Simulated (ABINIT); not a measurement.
## What self-consistency adds to GW gaps

Aim: the change of gap from eigenvalue and quasiparticle self-consistency over a set of crystals.

Gaps and energies not marked as measured are computed: ABINIT 10.8.3, plane waves, norm-conserving files.

The database entry behind the starting cell differs from later determinations by our own check (0.1 to 0.3 % short, probably kX units), so it need not match the best structure at ambient conditions.

In doubt: a PseudoDojo file used here is known to give poor structures and forces (in some of the runs), which bears on pressures, cells, forces and phonons.

### 1. Method

Loops that did not settle are left out of this table. Each loop was run until the gap settled to 0.01 to 0.02 eV. evGW0 updates the levels in G alone, evGW those in G and W, QSGW levels and orbitals. Where a scheme ran at other bands or cutoff, its change from its own G0W0 step is added to the G0W0 column.

One of the inputs, for Cl (Cmce):

```
acell 3*1.0 Angstrom
rprim 
  3.145000000000 -2.250000000000 0.000000000000
  3.145000000000 2.250000000000 0.000000000000
  0.000000000000 0.000000000000 8.210000000000
ntypat 1
znucl 17
natom 4
typat 1 1 1 1
xred 
  0.870000000000 0.130000000000 0.100000000000
  0.630000000000 0.370000000000 0.600000000000
  0.130000000000 0.870000000000 0.900000000000
  0.370000000000 0.630000000000 0.400000000000
pp_dirpath "pseudos"
pseudos "Cl.upf"
ecut 25
ngkpt 4 4 1
nshiftk 1
shiftk 0 0 0
kptopt 1
chksymbreak 0
istwfk *1
occopt 1
irdwfk 1
optdriver 4
nband 91
gwcalctyp 0
ecutsigx 25
symsigma 1
nkptgw 2
kptgw 
  0.5000000000 0.5000000000 0.0000000000
  0.0000000000 0.0000000000 0.0000000000
bdgw 
  13 16
  13 16
ecuteps 3.9
irdscr 1
ppmodel 1
indata_prefix "in"
outdata_prefix "out"
tmpdata_prefix "tmp"
```

### 2. The crystals

| crystal | space group | atoms | Å³/atom | start | mesh | bands | screening cutoff (eV) |
| --- | --- | --- | --- | --- | --- | --- | --- |
| Cl (Cmce) | Cmce | 4 | 29.0 | PBE | 4×4×1 | 91 | 106.1 |
| CdS (Greenockite) | P6_3mc | 4 | 24.9 | PBE | 3×3×2 | 83 | 87.1 |
| CuCl (Nantokite) | F-43m | 2 | 19.7 | PBE | 4×4×4 | 116 | 163.3 |
| Mg2Ge (Fm-3m) | Fm-3m | 3 | 21.6 | PBE | 4×4×4 | 142 | 130.6 |
| MgO (P6_3/mmc) | P6_3/mmc | 4 | 11.0 | LDA | 3×3×4 | 45 | 106.1 |
| MgTe (F-43m) | F-43m | 2 | 33.8 | LDA | 4×4×4 | 44 | 87.1 |

### 3. Gaps on the mesh

In eV.

| crystal | start | G0W0 | evGW0 | evGW | QSGW |
| --- | --- | --- | --- | --- | --- |
| Cl (Cmce) | 2.47 | 5.70 | - | 7.00 | 7.22 |
| CdS (Greenockite) | 1.20 | 2.07 | 2.21 | 2.46 | 2.54 |
| CuCl (Nantokite) | 0.53 | 1.09 | 1.27 | 1.89 | 2.31 |
| Mg2Ge (Fm-3m) | 0.13 | 0.45 | 0.49 | 0.56 | 0.59 |
| MgO (P6_3/mmc) | 3.37 | 5.53 | 5.87 | 6.66 | 6.81 |
| MgTe (F-43m) | 2.18 | 3.33 | 3.50 | 3.78 | 3.82 |

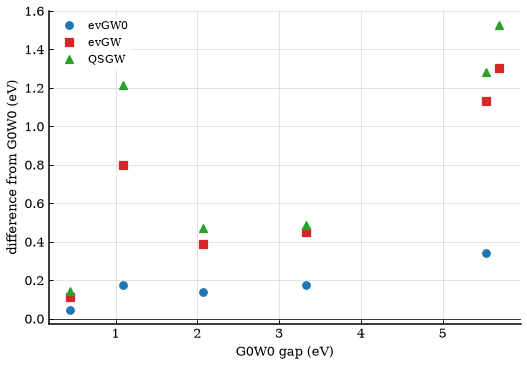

Each treatment against G0W0.

### 4. Differences

| treatment | crystals | mean change from G0W0 (eV) | least | most | mean change (% of the gap) |
| --- | --- | --- | --- | --- | --- |
| evGW0 | 5 | +0.18 | +0.05 | +0.34 | +9 |
| evGW | 6 | +0.70 | +0.11 | +1.30 | +29 |
| QSGW | 6 | +0.86 | +0.14 | +1.53 | +38 |

### 5. Summary of results

```
crystals           : 6
nearest to G0W0    : evGW0, +0.18 eV on average
farthest from G0W0 : QSGW, +0.86 eV on average
```

Against G0W0 the mean changes are +0.18 eV (evGW0), +0.70 eV (evGW) and +0.86 eV (QSGW). Updating W usually weakens the screening, since the gap it sees is wider. Relative to its gap, CuCl (Nantokite) responds most to QSGW: +1.22 eV on 1.09 eV. For evGW0 the change grows with the gap (correlation 0.91). For evGW the change grows with the gap (correlation 0.83). Vertex terms are left out. In the updated screening the q = 0 part is built from Kohn-Sham bands under a rigid shift, the other q from the quasiparticle levels. For CdS, Mg2Ge and MgTe: the many-body steps are scalar-relativistic: spin-orbit coupling is not in them. For CuCl: a d shell, filled or nearly so, lies near the gap. One-shot GW converges very slowly in bands there, not always from below, and on a semilocal start the gap tends to come out low; starts rich in exact exchange can overshoot instead.

Measured cost of this study's runs, whether or not they are used above (ABINIT), on shared hosts:

| run | level | formula | atoms | k-mesh | cutoff | bands | screening cutoff | frequencies | hardware | runs | wall time |
| --- | --- | --- | --- | --- | --- | --- | --- | --- | --- | --- | --- |
| SCF | LDA | MgTe | 2 | 6×6×6 | 39 Ha | – | – | – | 8 MPI ranks of Arm Neoverse V1 | 1 | 12 s |
| bands | LDA | MgTe | 2 | – | 39 Ha | – | – | – | 8 MPI ranks of Arm Neoverse V1 | 1 | 15 s |
| states at fixed density | LDA | MgTe | 2 | 4×4×4 | 39 Ha | 67 | – | – | 8 MPI ranks of Arm Neoverse V1 | 1 | 9.5 s |
| screening | LDA | MgTe | 2 | 4×4×4 | 39 Ha | 61 | 3.9 Ha | plasmon pole | 8 MPI ranks of Arm Neoverse V1 | 1 | 12 s |
| G0W0 self-energy | LDA | MgTe | 2 | 4×4×4 | 39 Ha | 61 | 3.9 Ha | plasmon pole | 8 MPI ranks of Arm Neoverse V1 | 1 | 3.6 s |
| evGW0 self-energy, one cycle | LDA | MgTe | 2 | 4×4×4 | 39 Ha | 61 | 3.9 Ha | plasmon pole | 8 MPI ranks of Arm Neoverse V1 | 4 | 31 s each |
| screening, one cycle | LDA | MgTe | 2 | 4×4×4 | 39 Ha | 61 | 3.9 Ha | plasmon pole | 8 MPI ranks of Arm Neoverse V1 | 6 | 3.9 to 10 s each |
| evGW self-energy, one cycle | LDA | MgTe | 2 | 4×4×4 | 39 Ha | 61 | 3.9 Ha | plasmon pole | 8 MPI ranks of Arm Neoverse V1 | 3 | 31 s each |
| SCF | LDA | MgTe; MgO | 2 to 4 | 6×6×6 | 38 Ha to 39 Ha | – | – | – | 4 MPI ranks of Arm Neoverse V1 | 3 | 19 to 20 s each |
| bands | LDA | MgTe; MgO | 2 to 4 | – | 38 Ha to 39 Ha | – | – | – | 4 MPI ranks of Arm Neoverse V1 | 3 | 23 to 24 s each |
| states at fixed density | LDA | MgTe; MgO | 2 to 4 | 3×3×4 to 4×4×4 | 38 Ha to 39 Ha | 48 to 155 | – | – | 4 MPI ranks of Arm Neoverse V1 | 3 | 10 to 80 s each |
| screening | LDA | MgTe; MgO | 2 to 4 | 3×3×4 to 4×4×4 | 38 Ha to 39 Ha | 44 to 147 | 3.2 Ha to 8.3 Ha | plasmon pole | 4 MPI ranks of Arm Neoverse V1 | 3 | 9.1 to 57 s each |
| G0W0 self-energy | LDA | MgTe; MgO | 2 to 4 | 3×3×4 to 4×4×4 | 38 Ha to 39 Ha | 44 to 147 | 3.2 Ha to 8.3 Ha | plasmon pole | 4 MPI ranks of Arm Neoverse V1 | 3 | 2.7 to 23 s each |
| QSGW self-energy, one cycle | LDA | MgTe; MgO | 2 to 4 | 3×3×4 to 4×4×4 | 38 Ha to 39 Ha | 44 to 147 | 3.2 Ha to 8.3 Ha | plasmon pole | 4 MPI ranks of Arm Neoverse V1 | 14 | 79 s to 9.5 min each |
| screening, one cycle | LDA | MgTe; MgO | 2 to 4 | 3×3×4 to 4×4×4 | 38 Ha to 39 Ha | 44 to 147 | 3.2 Ha to 8.3 Ha | plasmon pole | 4 MPI ranks of Arm Neoverse V1 | 32 | 3.9 to 47 s each |
| SCF | LDA | MgO | 4 | 6×6×6 | 38 Ha | – | – | – | 8 MPI ranks of Arm Neoverse V2 | 1 | 10 s |
| bands | LDA | MgO | 4 | – | 38 Ha | – | – | – | 8 MPI ranks of Arm Neoverse V2 | 1 | 11 s |
| states at fixed density | LDA | MgO | 4 | 3×3×4 | 38 Ha | 235 | – | – | 8 MPI ranks of Arm Neoverse V2 | 1 | 51 s |
| screening | LDA | MgO | 4 | 3×3×4 | 38 Ha | 227 | 9 Ha | plasmon pole | 8 MPI ranks of Arm Neoverse V2 | 1 | 46 s |
| G0W0 self-energy | LDA | MgO | 4 | 3×3×4 | 38 Ha | 227 | 9 Ha | plasmon pole | 8 MPI ranks of Arm Neoverse V2 | 1 | 18 s |
| evGW0 self-energy, one cycle | LDA | MgO | 4 | 3×3×4 | 38 Ha | 227 | 9 Ha | plasmon pole | 8 MPI ranks of Arm Neoverse V2 | 3 | 7.7 to 7.9 min each |
| screening, one cycle | LDA | MgO | 4 | 3×3×4 | 38 Ha | 227 | 9 Ha | plasmon pole | 8 MPI ranks of Arm Neoverse V2 | 8 | 8.3 to 34 s each |
| evGW self-energy, one cycle | LDA | MgO | 4 | 3×3×4 | 38 Ha | 227 | 9 Ha | plasmon pole | 8 MPI ranks of Arm Neoverse V2 | 3 | 7.7 to 7.8 min each |
| evGW0 self-energy, one cycle | LDA | MgO | 4 | 3×3×4 | 38 Ha | 45 | 3.9 Ha | plasmon pole | 4 MPI ranks of Arm Neoverse V1 | 3 | 41 s each |
| evGW self-energy, one cycle | LDA | MgO | 4 | 3×3×4 | 38 Ha | 45 | 3.9 Ha | plasmon pole | 4 MPI ranks of Arm Neoverse V1 | 4 | 41 s each |
| SCF | PBE | Mg2Ge; CdS | 3 to 4 | 3×3×4 to 6×6×6 | 47 Ha to 56 Ha | – | – | – | 4 MPI ranks of Arm Neoverse V1 | 2 | 44 to 54 s each |
| bands | PBE | Mg2Ge; CdS | 3 to 4 | – | 47 Ha to 56 Ha | – | – | – | 4 MPI ranks of Arm Neoverse V1 | 2 | 58 to 100 s each |
| states at fixed density | PBE | Mg2Ge; CdS | 3 to 4 | 3×3×2 to 4×4×4 | 47 Ha to 56 Ha | 75 to 91 | – | – | 4 MPI ranks of Arm Neoverse V1 | 2 | 34 to 77 s each |
| screening | PBE | Mg2Ge; CdS | 3 to 4 | 3×3×2 to 4×4×4 | 47 Ha to 56 Ha | 69 to 83 | 3.2 Ha to 4 Ha | plasmon pole | 4 MPI ranks of Arm Neoverse V1 | 2 | 32 to 60 s each |
| G0W0 self-energy | PBE | Mg2Ge; CdS | 3 to 4 | 3×3×2 to 4×4×4 | 47 Ha to 56 Ha | 69 to 83 | 3.2 Ha to 4 Ha | plasmon pole | 4 MPI ranks of Arm Neoverse V1 | 2 | 4.9 to 10 s each |
| QSGW self-energy, one cycle | PBE | Mg2Ge; CdS | 3 to 4 | 3×3×2 to 4×4×4 | 47 Ha to 56 Ha | 69 to 83 | 3.2 Ha to 4 Ha | plasmon pole | 4 MPI ranks of Arm Neoverse V1 | 10 | 1.7 to 4.1 min each |
| screening, one cycle | PBE | Mg2Ge; CdS | 3 to 4 | 3×3×2 to 4×4×4 | 47 Ha to 56 Ha | 69 to 83 | 3.2 Ha to 4 Ha | plasmon pole | 4 MPI ranks of Arm Neoverse V1 | 16 | 10 to 53 s each |
| SCF | PBE | Mg2Ge | 3 | 6×6×6 | 56 Ha | – | – | – | 4 MPI ranks of Intel Xeon 6975P-C (Granite Rapids) | 1 | 28 s |
| bands | PBE | Mg2Ge | 3 | – | 56 Ha | – | – | – | 4 MPI ranks of Intel Xeon 6975P-C (Granite Rapids) | 1 | 38 s |
| states at fixed density | PBE | Mg2Ge | 3 | 4×4×4 | 56 Ha | 156 | – | – | 4 MPI ranks of Intel Xeon 6975P-C (Granite Rapids) | 1 | 87 s |
| screening | PBE | Mg2Ge | 3 | 4×4×4 | 56 Ha | 142 | 4.8 Ha | plasmon pole | 4 MPI ranks of Intel Xeon 6975P-C (Granite Rapids) | 1 | 2.1 min |
| G0W0 self-energy | PBE | Mg2Ge | 3 | 4×4×4 | 56 Ha | 142 | 4.8 Ha | plasmon pole | 4 MPI ranks of Intel Xeon 6975P-C (Granite Rapids) | 1 | 15 s |
| evGW0 self-energy, one cycle | PBE | Mg2Ge | 3 | 4×4×4 | 56 Ha | 142 | 4.8 Ha | plasmon pole | 4 MPI ranks of Intel Xeon 6975P-C (Granite Rapids) | 3 | 2.2 min each |
| screening, one cycle | PBE | Mg2Ge | 3 | 4×4×4 | 56 Ha | 142 | 4.8 Ha | plasmon pole | 4 MPI ranks of Intel Xeon 6975P-C (Granite Rapids) | 4 | 22 s to 1.8 min each |
| evGW self-energy, one cycle | PBE | Mg2Ge | 3 | 4×4×4 | 56 Ha | 142 | 4.8 Ha | plasmon pole | 4 MPI ranks of Intel Xeon 6975P-C (Granite Rapids) | 2 | 2.2 min each |
| SCF | PBE | CuCl | 2 | 6×6×6 | 42 Ha | – | – | – | 4 MPI ranks of Arm Neoverse V2 | 1 | 15 s |
| bands | PBE | CuCl | 2 | – | 42 Ha | – | – | – | 4 MPI ranks of Arm Neoverse V2 | 1 | 16 s |
| states at fixed density | PBE | CuCl | 2 | 4×4×4 | 42 Ha | 83 | – | – | 4 MPI ranks of Arm Neoverse V2 | 1 | 15 s |
| screening | PBE | CuCl | 2 | 4×4×4 | 42 Ha | 77 | 5 Ha | plasmon pole | 4 MPI ranks of Arm Neoverse V2 | 1 | 13 s |
| G0W0 self-energy | PBE | CuCl | 2 | 4×4×4 | 42 Ha | 77 | 5 Ha | plasmon pole | 4 MPI ranks of Arm Neoverse V2 | 1 | 3.3 s |
| QSGW self-energy, one cycle | PBE | CuCl | 2 | 4×4×4 | 42 Ha | 77 | 5 Ha | plasmon pole | 4 MPI ranks of Arm Neoverse V2 | 9 | 1.9 min each |
| screening, one cycle | PBE | CuCl | 2 | 4×4×4 | 42 Ha | 77 | 5 Ha | plasmon pole | 4 MPI ranks of Arm Neoverse V2 | 16 | 4 to 11 s each |
| SCF | PBE | CuCl; Cl | 2 to 4 | 6×6×4 to 6×6×6 | 25 Ha to 42 Ha | – | – | – | 8 MPI ranks of Arm Neoverse V2 | 2 | 8.9 to 15 s each |
| bands | PBE | CuCl; Cl | 2 to 4 | – | 25 Ha to 42 Ha | – | – | – | 8 MPI ranks of Arm Neoverse V2 | 2 | 10 to 17 s each |
| states at fixed density | PBE | CuCl; Cl | 2 to 4 | 4×4×2 to 4×4×4 | 25 Ha to 42 Ha | 111 to 124 | – | – | 8 MPI ranks of Arm Neoverse V2 | 2 | 24 to 31 s each |
| screening | PBE | CuCl; Cl | 2 to 4 | 4×4×2 to 4×4×4 | 25 Ha to 42 Ha | 101 to 116 | 4 Ha to 6 Ha | plasmon pole | 8 MPI ranks of Arm Neoverse V2 | 2 | 14 to 33 s each |
| G0W0 self-energy | PBE | CuCl; Cl | 2 to 4 | 4×4×2 to 4×4×4 | 25 Ha to 42 Ha | 101 to 116 | 4 Ha to 6 Ha | plasmon pole | 8 MPI ranks of Arm Neoverse V2 | 2 | 3.3 to 7.1 s each |
| evGW0 self-energy, one cycle | PBE | CuCl | 2 | 4×4×4 | 42 Ha | 116 | 6 Ha | plasmon pole | 8 MPI ranks of Arm Neoverse V2 | 2 | 63 to 64 s each |
| screening, one cycle | PBE | CuCl; Cl | 2 to 4 | 4×4×2 to 4×4×4 | 25 Ha to 42 Ha | 101 to 116 | 4 Ha to 6 Ha | plasmon pole | 8 MPI ranks of Arm Neoverse V2 | 18 | 4 to 32 s each |
| evGW self-energy, one cycle | PBE | CuCl | 2 | 4×4×4 | 42 Ha | 116 | 6 Ha | plasmon pole | 8 MPI ranks of Arm Neoverse V2 | 5 | 63 s each |
| SCF | PBE | CdS; Cl | 4 | 3×3×4 to 6×6×4 | 25 Ha to 47 Ha | – | – | – | 8 MPI ranks of Arm Neoverse V1 | 2 | 18 to 37 s each |
| bands | PBE | CdS; Cl | 4 | – | 25 Ha to 47 Ha | – | – | – | 8 MPI ranks of Arm Neoverse V1 | 2 | 20 to 51 s each |
| states at fixed density | PBE | CdS | 4 | 3×3×2 | 47 Ha | 161 | – | – | 6 MPI ranks of Arm Neoverse V1 | 1 | 87 s |
| screening | PBE | CdS; Cl | 4 | 4×4×1 to 3×3×2 | 25 Ha to 47 Ha | 91 to 147 | 3.9 Ha to 4.8 Ha | plasmon pole | 8 MPI ranks of Arm Neoverse V1 | 2 | 11 to 39 s each |
| G0W0 self-energy | PBE | CdS; Cl | 4 | 4×4×1 to 3×3×2 | 25 Ha to 47 Ha | 91 to 147 | 3.9 Ha to 4.8 Ha | plasmon pole | 8 MPI ranks of Arm Neoverse V1 | 2 | 4.6 to 6.1 s each |
| evGW0 self-energy, one cycle | PBE | CdS; Cl | 4 | 4×4×1 to 3×3×2 | 25 Ha to 47 Ha | 91 to 147 | 3.9 Ha to 4.8 Ha | plasmon pole | 8 MPI ranks of Arm Neoverse V1 | 8 | 61 s to 2.4 min each |
| screening, one cycle | PBE | CdS; Cl | 4 | 4×4×1 to 3×3×2 | 25 Ha to 47 Ha | 91 to 147 | 3.9 Ha to 4.8 Ha | plasmon pole | 8 MPI ranks of Arm Neoverse V1 | 12 | 5 to 22 s each |
| evGW self-energy, one cycle | PBE | CdS; Cl | 4 | 4×4×1 to 3×3×2 | 25 Ha to 47 Ha | 91 to 147 | 3.9 Ha to 4.8 Ha | plasmon pole | 8 MPI ranks of Arm Neoverse V1 | 6 | 61 s to 2.4 min each |
| SCF | PBE | Cl | 4 | 6×6×4 | 25 Ha | – | – | – | 4 MPI ranks of Intel Xeon Platinum 8259CL at 2.50GHz (Skylake/Cascade Lake) | 1 | 54 s |
| SCF | PBE | Cl | 4 | 6×6×4 | 25 Ha | – | – | – | 4 MPI ranks of AMD EPYC 7571 | 1 | 97 s |
| bands | PBE | Cl | 4 | – | 25 Ha | – | – | – | 4 MPI ranks of Intel Xeon Platinum 8259CL at 2.50GHz (Skylake/Cascade Lake) | 1 | 60 s |
| bands | PBE | Cl | 4 | – | 25 Ha | – | – | – | 4 MPI ranks of AMD EPYC 7571 | 1 | 1.7 min |
| states at fixed density | PBE | Cl | 4 | 4×4×2 | 25 Ha | 111 | – | – | 4 MPI ranks of Intel Xeon Platinum 8259CL at 2.50GHz (Skylake/Cascade Lake) | 1 | 91 s |
| states at fixed density | PBE | Cl | 4 | 4×4×2 | 25 Ha | 111 | – | – | 4 MPI ranks of AMD EPYC 7571 | 1 | 4.1 min |
| screening | PBE | Cl | 4 | 4×4×2 | 25 Ha | 101 | 4 Ha | plasmon pole | 4 MPI ranks of Intel Xeon Platinum 8259CL at 2.50GHz (Skylake/Cascade Lake) | 1 | 2.2 min |
| screening | PBE | Cl | 4 | 4×4×2 | 25 Ha | 101 | 4 Ha | plasmon pole | 4 MPI ranks of AMD EPYC 7571 | 1 | 5.6 min |
| G0W0 self-energy | PBE | Cl | 4 | 4×4×2 | 25 Ha | 101 | 4 Ha | plasmon pole | 4 MPI ranks of Intel Xeon Platinum 8259CL at 2.50GHz (Skylake/Cascade Lake) | 1 | 21 s |
| G0W0 self-energy | PBE | Cl | 4 | 4×4×2 | 25 Ha | 101 | 4 Ha | plasmon pole | 4 MPI ranks of AMD EPYC 7571 | 1 | 35 s |
| QSGW self-energy, one cycle | PBE | Cl | 4 | 4×4×2 | 25 Ha | 101 | 4 Ha | plasmon pole | 4 MPI ranks of Intel Xeon Platinum 8259CL at 2.50GHz (Skylake/Cascade Lake) | 5 | 8.2 to 11 min each |
| QSGW self-energy, one cycle | PBE | Cl | 4 | 4×4×2 | 25 Ha | 101 | 4 Ha | plasmon pole | 4 MPI ranks of AMD EPYC 7571 | 5 | 13 to 17 min each |
| screening, one cycle | PBE | Cl | 4 | 4×4×2 | 25 Ha | 101 | 4 Ha | plasmon pole | 4 MPI ranks of Intel Xeon Platinum 8259CL at 2.50GHz (Skylake/Cascade Lake) | 8 | 21 s to 2 min each |
| screening, one cycle | PBE | Cl | 4 | 4×4×2 | 25 Ha | 101 | 4 Ha | plasmon pole | 4 MPI ranks of AMD EPYC 7571 | 8 | 33 s to 4.8 min each |
| QSGW self-energy, one cycle | PBE | Cl | 4 | 4×4×2 | 25 Ha | 101 | 4 Ha | plasmon pole | 8 MPI ranks of Arm Neoverse V2 | 5 | 2.4 to 2.6 min each |
| states at fixed density | PBE | Cl | 4 | 4×4×1 | 25 Ha | 99 | – | – | 8 MPI ranks of Arm Neoverse V1 | 1 | 14 s |

Each time is that of one step. Some steps read the files of earlier runs, which need not all be listed here.

[Logs are printed without paths, hosts, clocks, repeated set-up lines and the standing remarks that a program may print on its own settings, such as how far it seeks lower states.]

[Left out beforehand: crystals with runaway screening, known faults of the files or negative or very small gaps, and measured values struck by readers.]

[Hosts, paths, dates, database ids (printed as entryN), source tags and the programs' standing remarks are cut or masked in the printed files.]
